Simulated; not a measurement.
**Angle-resolved view of trilayer YCl**

How far below the vacuum do the levels of trilayer YCl lie, and where along the normal do they sit?

Method: DFT, r2SCAN, plane-wave PAW, default files, scalar-relativistic.

## Step 1: The structure

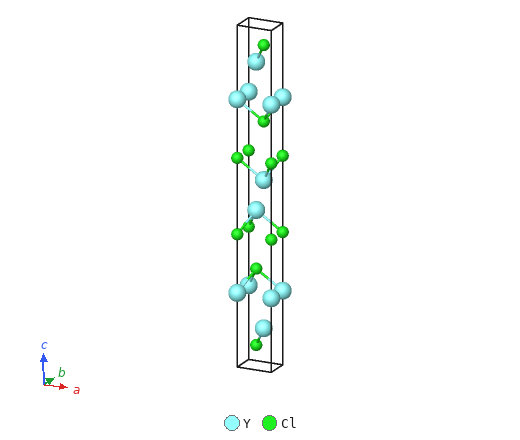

Start, viewed slightly off an axis; yttrium teal, chlorine green. This picture shows the conventional cell, with its axes. Bonds to atoms that aren't drawn are left out. Some periodic images of atoms are drawn too.

## Step 2: The crystal that the slab is cut from

The crystal itself, as given and without relaxation, is the reference for what the surface changes.

Input file input.yaml:

```yaml
crystal:
  lattice:
    - [1.87615, 1.0831957075, 9.175]
    - [-1.87615, 1.0831957075, 9.175]
    - [0.0, -2.1663914151, 9.175]
  atoms:
    - { symbol: "Y", position: [0.78317, 0.78317, 0.78317] }
    - { symbol: "Y", position: [0.21683, 0.21683, 0.21683] }
    - { symbol: Cl, position: [0.6117, 0.6117, 0.6117] }
    - { symbol: Cl, position: [0.3883, 0.3883, 0.3883] }
kpoints:
  mp_grid: { grid: [8, 8, 8] }
scf:
  occupations: { method: fermi_dirac, width: 0.02 }
  n_extra_bands: 12
hamiltonian:
  xc: r2scan
  pseudopotentials: { kind: paw }
output:
  forces: true
  stress: true
  efg: { contact_densities: true }
  dos:
    projected: true
    de: 0.05
    e_range: [-30, 12]
    nscf_kmesh: { grid: [12, 12, 12] }
```

Started as:

```sh
dft run input.yaml --threads 4 --pin off --max-ram 12288MiB --backend cpu --events-out ev --progress --plain --runs-dir out
```

Numbers of over 12 decimals in the logs are rounded to 6 here.

What it wrote:

```text
basis.fft_grid_basis auto: the FFT boxes are laid along the combinations [[1, 0, -1], [0, 1, -1], [0, 0, 1]] of the cell's own vectors, 3.752, 3.752 and 9.427 Å long. The dense box has 30×30×72 points. Along the cell's own vectors, as sized, it would have 72×72×72, 5.76 times as many. Of the 12 symmetry operations that the crystal satisfies within crystal.symmetry.tolerance (time reversal apart; of a slab, those that [...]
scf.n_extra_bands = 12 over 18 filled bands (N_el = 36.0): the run solves 30 bands
Y: output.efg is read without spin–orbit coupling, which moves field gradients at and beside such atoms by some per cent and up to a factor of two; PAW files take it under magnetization.noncollinear and magnetization.spin_orbit
Engine: dft, x86_64-unknown-linux-gnu
Pseudopotentials: kind: paw
Pseudopotential: Y, paw, valence charge 11, recommended cutoff 500 eV (meta_gga), Y.paw
Pseudopotential: Cl, paw, valence charge 7, recommended cutoff 500 eV (meta_gga), Cl.paw
Functional definition: r2SCAN
  parameter k0 = 0.174
  parameter k1 = 0.065
  parameter a1 = 4.9479
  exchange = r2scan_x(k0 = k0, k1 = k1, a1 = a1)
  correlation = r2scan_c
Crystal: 4 atoms, lattice volume = 111.875 Å³
Basis set: ecut = 500 eV, 2817 PW (Γ), FFT grids on a1−a3, a2−a3, a3, exchange–correlation on 120×120×288 points (64 copies of the dense FFT grid, shifted against one another)
Bands: 30, of which v1, the nominal top of the filled ones, is band 18 counted from 1 (17 counted from 0)
Symmetry: 12 space group operations
Space group: R-3m (ITA 166), of the structure as read, at distance tolerance 4.8e-5 Å
k-points: 65 of 512
Non-local potential: Y, projectors of the file, l = 0: 3, l = 1: 2, l = 2: 2, l = 3: 1
Non-local potential: Cl, projectors of the file, l = 0: 2, l = 1: 2, l = 2: 2
PAW form: soft (Blöchl's): semilocal exchange-correlation on the pseudo side does not see the compensation charge
PAW frozen core: Y, regenerated for the run's functional (the file was generated under x = pbe(κ = 0.804, μ = 0.219515), c = pbe(β = 0.066725))
PAW frozen core: Cl, regenerated for the run's functional (the file was generated under x = pbe(κ = 0.804, μ = 0.219515), c = pbe(β = 0.066725))
PAW one-centre angular grid: Y, 590 points (default); XC on 160 Gauss nodes
PAW one-centre angular grid: Cl, 302 points (default); XC on 160 Gauss nodes
Initial density: superposition of atomic densities (neutral atoms: chi_scale 0, normalization atom), corrected by the library's trained network
Initial wavefunctions: pseudopotential atomic-orbital guess
Functional: x = r2scan, c = r2scan; τ floored in thin density (d = 2e-4 eV/Å³)
SCF iter   1: F=—  HF=-9893.196569 eV  |F-HF|=—  |Δ(HF+E_count)|=         —  Δρ=5.12e-3  dr2=3.18e-2  dr2_τ=1.81e-2  ethr=1.77e-3  ⟨swp⟩=6.2  Hψ=8817  notcnv=0  defer=97
preconditioner: auto → LDOS  [metal: Δε(μ)=0.001 eV  Ē_g=8.463 eV  σ=0.020 eV  W_gap=0.02  n_scr=30 (ndim 8)  ℏωp=14.0 eV  f_vac=0.036  D(μ)=18.04/eV (n_scr^D=308)  β→1.0]
SCF iter   2: F=—  HF=-9893.265878 eV  |F-HF|=—  |Δ(HF+E_count)|=   6.93e-2  Δρ=2.00e-3  dr2=8.96e-3  dr2_τ=6.22e-4  ethr=8.85e-5  ⟨swp⟩=3.0  Hψ=4281  notcnv=0  defer=291
SCF iter   3: F=—  HF=-9893.267255 eV  |F-HF|=—  |Δ(HF+E_count)|=   1.38e-3  Δρ=1.05e-3  dr2=3.56e-3  dr2_τ=7.58e-5  ethr=2.49e-5  ⟨swp⟩=2.0  Hψ=2668  notcnv=0  defer=291
SCF iter   4: F=—  HF=-9893.267788 eV  |F-HF|=—  |Δ(HF+E_count)|=   5.33e-4  Δρ=6.10e-4  dr2=9.50e-4  dr2_τ=1.87e-5  ethr=9.89e-6  ⟨swp⟩=2.0  Hψ=2666  notcnv=0  defer=291
SCF iter   5: F=—  HF=-9893.268121 eV  |F-HF|=—  |Δ(HF+E_count)|=   3.33e-4  Δρ=3.62e-4  dr2=3.16e-4  dr2_τ=1.06e-5  ethr=2.64e-6  ⟨swp⟩=2.2  Hψ=2512  notcnv=0  defer=291
SCF iter   6: F=—  HF=-9893.268180 eV  |F-HF|=—  |Δ(HF+E_count)|=   5.89e-5  Δρ=1.36e-4  dr2=2.79e-5  dr2_τ=3.78e-7  ethr=8.78e-7  ⟨swp⟩=2.0  Hψ=2196  notcnv=0  defer=291
SCF iter   7: F=—  HF=-9893.268190 eV  |F-HF|=—  |Δ(HF+E_count)|=   9.96e-6  Δρ=8.31e-5  dr2=3.69e-6  dr2_τ=1.08e-7  ethr=7.74e-8  ⟨swp⟩=2.7  Hψ=2629  notcnv=0  defer=291
SCF iter   8: F=—  HF=-9893.268202 eV  |F-HF|=—  |Δ(HF+E_count)|=   1.18e-5  Δρ=4.46e-5  dr2=1.19e-6  dr2_τ=4.62e-8  ethr=1.03e-8  ⟨swp⟩=2.2  Hψ=2554  notcnv=0  defer=291
SCF iter   9: F=—  HF=-9893.268205 eV  |F-HF|=—  |Δ(HF+E_count)|=   3.40e-6  Δρ=2.42e-5  dr2=2.30e-7  dr2_τ=1.16e-8  ethr=3.30e-9  ⟨swp⟩=2.2  Hψ=2592  notcnv=0  defer=291
SCF iter  10: F=-9893.268207 eV  HF=-9893.268207 eV  |F-HF|=3.74e-7  |Δ(HF+E_count)|=   1.36e-6  Δρ=9.58e-6  dr2=3.20e-8  dr2_τ=1.18e-9  ethr=2.78e-10  ⟨swp⟩=10.4  Hψ=9186  notcnv=0
SCF 1 converged in 10 iterations: F = -9893.268207 eV  dr2 = 3.20e-8
  greatest PAW one-centre occupation: 0.996 electrons in one spin orbital (limit 2), on the Y atom at site 1 (counted from 0), in its partial waves of l = 0
NSCF: frozen V_eff on 189 k-points
SCF converged after 10 iterations
Free energy (F): -9893.268207 eV
Harris-Foulkes:  -9893.268207 eV  (|F-HF|=3.74e-7)
Internal energy: -9893.245769 eV  (E = F + TS)
E sigma→0 (E₀):  -9893.256988 eV
Entropy (-TS):   -0.022438 eV (-5.609 meV/atom)
Fermi energy:    7.550439 eV
--- Per-component energies (eV) ---
  E_band       = -325.900258
  E_kinetic    = 932.167628
  E_local      = -1923.712015  (includes V_loc(G=0)·N_el)
  E_nonlocal   = 155.578499
  E_hartree    = 637.758419
  E_xc         = -544.991191
  E_vxc        = -714.015934  (∫ρ·V_xc dr)
  E_paw        = -7016.231188  (= ΣΔE_a)
  E_vpaw       = -89.559781  (= ΣTr[D̂ρ^β])
  E_aug_tail   = 0.000077  (compensation charges beyond the density's cutoff)
  E_vtau       = 38.125148  (kinetic-family band-sum trace: ∫τ·v_τ [+ j·A + Jᵃ·Aᵃ] dr)
  E_ewald      = -2133.235279
  E_core_change = -0.580721  (= ΣΔE_core)
  E_smearing   = -0.022438  (= −TS)
  E_closure    = 0.000000  (closes the sum)
  Σ components = -9893.268207   (vs F -9893.268207, Δ=0.00e0)
--- Forces (eV/Å), atoms counted from 1 ---
  atom   1  Y      0.00000000     0.00000000    -0.19872804
  atom   2  Y      0.00000000    -0.00000000     0.19872804
  atom   3  Cl     0.00000000    -0.00000000     0.14118782
  atom   4  Cl     0.00000000     0.00000000    -0.14118782
  max |Σ_I F_I| component: 0.00e0 eV/Å
--- Stress (GPa, compression-positive) ---
        1.000475       0.000000       0.000000
        0.000000       1.000475      -0.000000
        0.000000      -0.000000       2.630683
  P = ⅓ Tr σ = 1.5439 GPa (15.439 kbar)
--- PAW observables at the nuclei: V_zz in 10²¹ V/m², potentials from the cell's mean, atoms counted from 1 ---
  atom   1  Y  V_zz =    -3.616581   η = 0.0000   by run symmetry: allowed
            electrostatic potential = -5711.552679 V   contact ρ = 443563.370025 e/Å³
  atom   2  Y  V_zz =    -3.616581   η = 0.0000   by run symmetry: allowed
            electrostatic potential = -5711.552679 V   contact ρ = 443563.370025 e/Å³
  atom   3  Cl V_zz =    -0.480747   η = 0.0000   by run symmetry: allowed
            electrostatic potential = -1775.427632 V   contact ρ = 24060.742189 e/Å³
  atom   4  Cl V_zz =    -0.480747   η = 0.0000   by run symmetry: allowed
            electrostatic potential = -1775.427632 V   contact ρ = 24060.742189 e/Å³
--- Band table (eV; the first three rows and the last of 65) ---
  k-point 0: bands = [... 14 lower, 2.9820, 2.9820, 5.3320, 7.6281, 9.5161, 9.5161, 9.8133, 10.0686, ... 8 higher]
  k-point 1: bands = [... 14 lower, 2.8145, 2.9493, 5.5796, 7.5633, 9.0192, 9.6009, 9.8636, 10.1866, ... 8 higher]
  k-point 2: bands = [... 14 lower, 2.7000, 2.8573, 6.0218, 7.4940, 8.2325, 9.5370, 9.8699, 10.6259, ... 8 higher]
  k-point 64: bands = [... 14 lower, 2.9560, 2.9560, 5.6755, 7.3580, 9.4782, 9.4782, 9.7097, 10.1202, ... 8 higher]
```

Elapsed: 9.4 s, on 4 threads of AMD EPYC 9R14 (Zen 4), shared host; peak memory 0.95 GiB.

This step gave:

```yaml
free_energy: -9893.2682 eV
energy_at_zero_smearing: -9893.2570 eV
smearing_term_ts: 0.02244 eV
fermi_energy: 7.550 eV
symmetry_operations: 12
pressure: 1.544 GPa
zero_of_energy: Fermi level
share_of_occupied_states_in_no_projected_shell: 0.0082 of the occupied states in the window
dos_at_the_fermi_level: 15.60 states/eV/cell
```

Simulated valence spectra by photon energy, shown to 13 eV, since a deeper line would dwarf them at some energies; the 100 % can be that line's tail at the edge; this run's widths, added to any smearing of the DOS itself: Gaussian 0.1 eV, Lorentzian 0.05 eV plus 0.05 an eV of depth. Table of intensity by binding energy, zero at the Fermi level; values in % of the maximum within 13 eV:

| binding energy (eV) | 21.2 eV | 150 eV | 1486.7 eV | 9251.7 eV |
| --- | --- | --- | --- | --- |
| -1 | 0.378 | 0.317 | 0.673 | 1.55 |
| 0 | 78.0 | 33.0 | 68.4 | 62.7 |
| 1 | 9.70 | 5.49 | 11.4 | 30.9 |
| 2 | 1.83 | 2.20 | 4.10 | 17.4 |
| 3 | 1.17 | 1.43 | 1.83 | 3.28 |
| 4 | 4.15 | 5.04 | 5.41 | 6.65 |
| 5 | 81.2 | 97.8 | 97.8 | 97.8 |
| 6 | 45.7 | 54.4 | 54.9 | 58.0 |
| 7 | 2.88 | 3.55 | 4.11 | 6.15 |
| 8 | 0.895 | 1.20 | 1.84 | 4.07 |
| 9 | 0.446 | 0.687 | 1.44 | 4.03 |
| 10 | 0.269 | 0.511 | 1.40 | 4.50 |
| 11 | 0.181 | 0.455 | 1.54 | 5.34 |
| 12 | - | 0.470 | 1.82 | 6.65 |

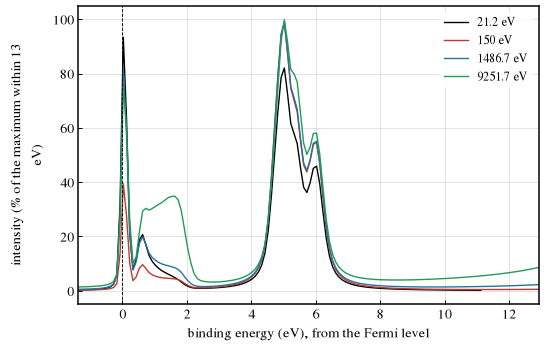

Intensity, plotted against binding energy.

The spectra weight each projected shell by its atomic cross section (Dirac–Hartree–Slater) and angular factor, for unpolarised light with the analyser at 54.7° from the beam. Broadening, on top of any smearing of the DOS itself: a Gaussian of 0.1 eV and a Lorentzian of 0.05 eV plus 0.05 times the binding energy (full widths), Fermi edge at 300 K. Curves are cut 10 eV under the photon energy, above any shell that the free atom's threshold puts out of reach, or at the lower edge of the window: 11.2 eV at 21.2 eV, 25.4 eV at 150 eV, 25.4 eV at 1486.7 eV and 25.4 eV at 9251.7 eV. Dipole terms alone, which is rough above 3 keV; no background, satellites or final-state effects.

Share of each shell in the spectrum's area (%), by photon energy:

| shell | 21.2 eV | 150 eV | 1486.7 eV | 9251.7 eV |
| --- | --- | --- | --- | --- |
| Y 5s | 0.1 | 0.5 | 0.8 | 2.3 |
| Y 4p | 0.0 | 29.4 | 69.1 | 76.0 |
| Y 4d | 33.6 | 7.6 | 4.5 | 0.8 |
| Cl 3s | 0.0 | 14.4 | 13.4 | 17.7 |
| Cl 3p | 66.2 | 48.1 | 12.1 | 3.1 |

At the Fermi level the DOS is 15.60 states/eV a cell, and on the broadened curves Y 4d holds 86 % of the total there.

(Part 1 of 4 ends here.)

[Logs are printed without paths, hosts, clocks, repeated set-up lines and the standing remarks that a program may print on its own settings, such as how far it seeks lower states.]

[Hosts, paths, dates, database ids (printed as entryN), source tags and the programs' standing remarks are cut or masked in the printed files.]

[Maps of the electrostatic potential energy from the program leave out the sawtooth potential of an applied field or a dipole correction, so their vacuum need not be flat; work functions include it.]
